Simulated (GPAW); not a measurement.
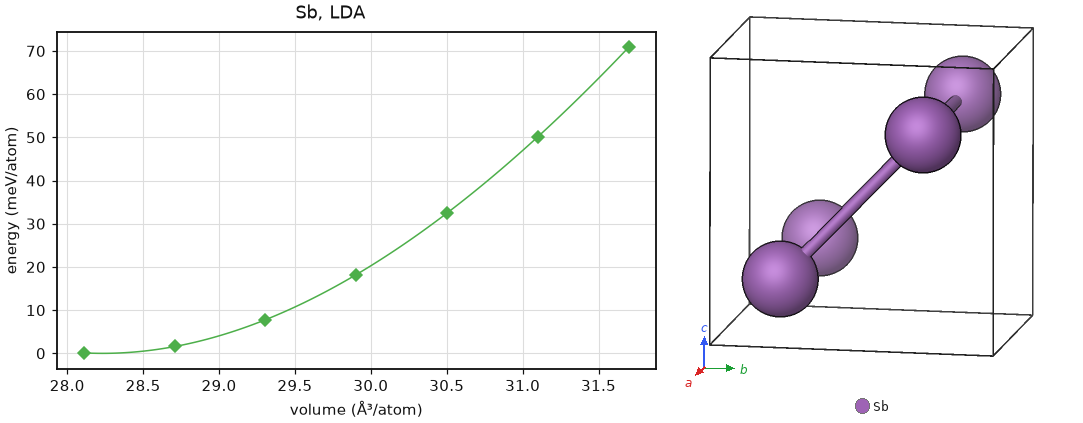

Plotted: energy against volume for Sb, space group P2_1/m (No. 11). The conventional cell is drawn beside the plot.

Starting cell:
```
Sb
1.0
     3.12240    0.00000    0.00000
     0.00000    4.34752    0.00000
    -0.03891    0.00000    4.40585
Sb
2
Direct
  0.01139 0.25000 0.24117
  0.98861 0.75000 0.75883
```

How it was computed, with GPAW 26.7.0: PAW DFT in plane waves, on a grid or in atomic orbitals, no spin polarisation; energies at scaled volumes of the given cell, shape and fractions fixed, counted from the fit's minimum, third-order Birch-Murnaghan fit. Level: LDA.

```csv
setting,value
k mesh,6×4×4
occupations,Fermi–Dirac
smearing width,0.05 eV
potentials,GPAW PAW data sets (gpaw data 1.2.1)
wave cutoff,600 eV
program settings,basis pw
```

From this curve and the settings, what does the calculation give for the pressure at the same points?

The pressure falls from 0.25 GPa at volume 28.11 Å³/atom to −5.95 GPa at 31.70 Å³/atom, and changes sign near 28.22 Å³/atom.

```csv
volume (Å³/atom),pressure (GPa)
28.11,0.25
28.71,-1.08
29.31,-2.28
29.90,-3.36
30.50,-4.32
31.10,-5.18
31.70,-5.95
```

Keep in mind: shape and atomic fractions are frozen while scaling, which makes layered, chain and framework solids too stiff.

Run time: the LDA equation of state behind this (2 atoms in its input) took 3.2 min of wall time on one thread of Intel Xeon Platinum 8488C (Sapphire Rapids). The host was shared, so the time is rough.
